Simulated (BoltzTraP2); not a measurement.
# MgCdTe₂: Seebeck coefficient across the gap

MgCdTe₂ in the tetragonal space group P4̄m2; a = 4.580 Å and c = 6.436 Å. Bands from the unnamed code with LDA, interpolated and summed by BoltzTraP2 with a constant relaxation time.

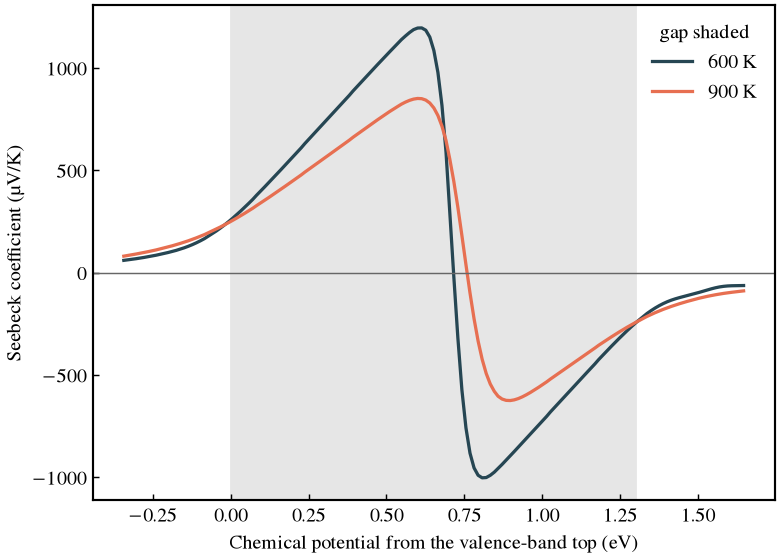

At 600 K S reaches 1195 µV/K on the hole side of the gap and −1003 µV/K on the electron side. It passes through zero at 0.72 eV, where the parts of holes and electrons cancel, close to the middle of the gap. The rule of Goldsmid and Sharp, E_g ≈ 2e|S|T at the largest |S|, gives 1.43 eV; the gap of these bands is 1.30 eV. LDA tends to make gaps too small, and the peaks with them. Spin–orbit coupling is left out; it would split the bands at the edges, which can change the curves for holes most. Whether MgCdTe₂ takes this structure at room conditions isn't tested here.

Unless a measurement is named, the values are calculated.

Measured cost of this study's runs, whether or not they are used above (LDA, MgCdTe2, 4 atoms), all on 2 threads of AMD EPYC 9R45 (Zen 5), shared host:

| program | run | k-mesh | cutoff | dense mesh | wall time |
| --- | --- | --- | --- | --- | --- |
| unnamed code | SCF | 6×6×4 | 420 eV | – | 2.1 s |
| unnamed code | SCF, dense-mesh levels and bands, from a saved state | 6×6×4 | 420 eV | 12×12×10 | 12 s |
| BoltzTraP2 | BoltzTraP2 interpolation and integration | – | – | 12×12×10 | 2.1 s |
